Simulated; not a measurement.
# S on the O site in In₂O₃: how the atoms around it move

S on the O site in In₂O₃, a crystal with space group R3̄c: neutral, in a supercell of 80 atoms. The atoms were relaxed with r²SCAN.

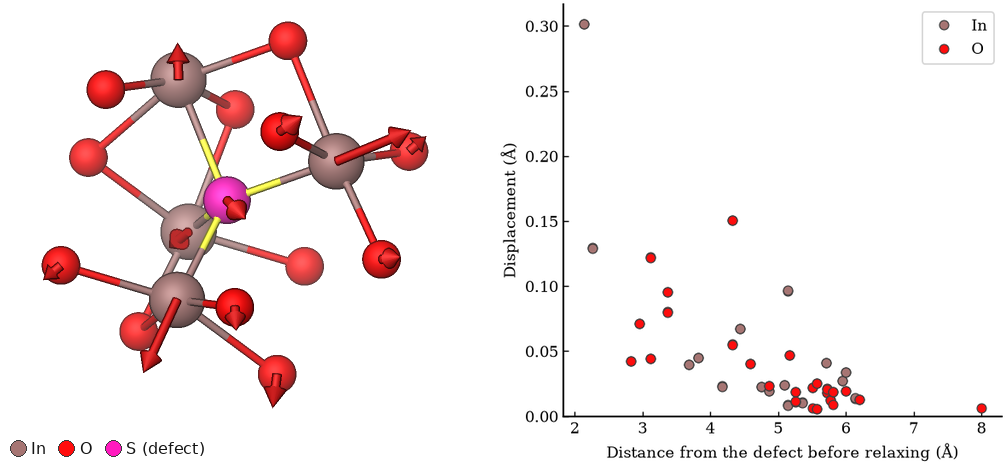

Left: the surroundings of the defect before relaxing, with arrows 5 times as long as the displacements. Right: how far each other atom moves.

The nearest neighbours of the S atom are four In. Their distance from it grows from 2.19 to 2.42 Å on average. S itself leaves the site's centre by 0.14 Å. The largest displacement of another atom is 0.30 Å; beyond 5.5 Å, half the shortest distance between a defect and its periodic image, no atom moves by more than 0.05 Å.

Cost of the run (relaxation of atoms, r2SCAN, In32SO47, 80 atoms, k-mesh 1×1×1, cutoff 500 eV): 1.7 min of wall time on 8 threads of AMD EPYC 7R32 (Zen 2), shared host.
